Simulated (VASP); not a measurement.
# Where the states of InF₃ lie

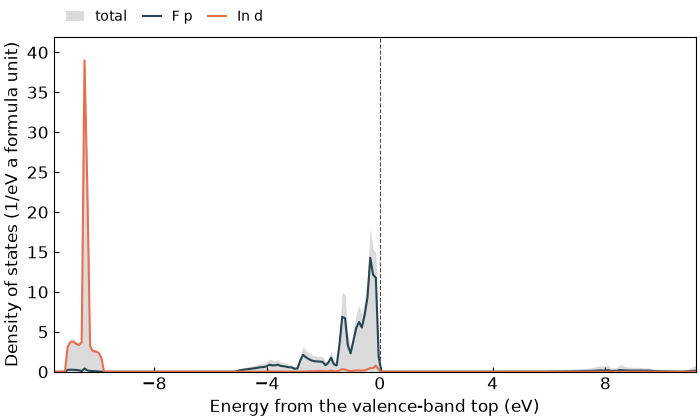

InF₃ in the trigonal space group R3̄c; a = 5.381 Å and c = 14.425 Å. Computed with r²SCAN in VASP (a plane-wave cutoff of 520 eV and 11 × 11 × 11 k-points). Zero is the top of the valence band.

Between 0 and 5.21 eV the mesh has no states: that is the gap. From about −5.0 eV up to zero the filled states follow one another without a break and hold 18 electrons a formula unit; taken together they are mostly F p (about 70 %). Below them, between −11.1 and −9.9 eV, lie states for 10 electrons: almost all In d. r²SCAN puts such filled d levels too high, by one to three eV. The run's other 6 electrons a formula unit lie deeper. Gaps from r²SCAN tend to be too small. Just above the gap the states are so sparse that the curve seems empty up to about 6.5 eV. The curves by orbital and the shares of the total count only what lies inside spheres round the atoms; the rest lies between them. Spin–orbit coupling is left out.

Cost of the run (VASP, SCF and DOS, r2SCAN, InF3, 8 atoms, k-mesh 11×11×11, cutoff 520 eV): 26 min of wall time on 2 MPI ranks of Intel Xeon 6975P-C (Granite Rapids), shared host.
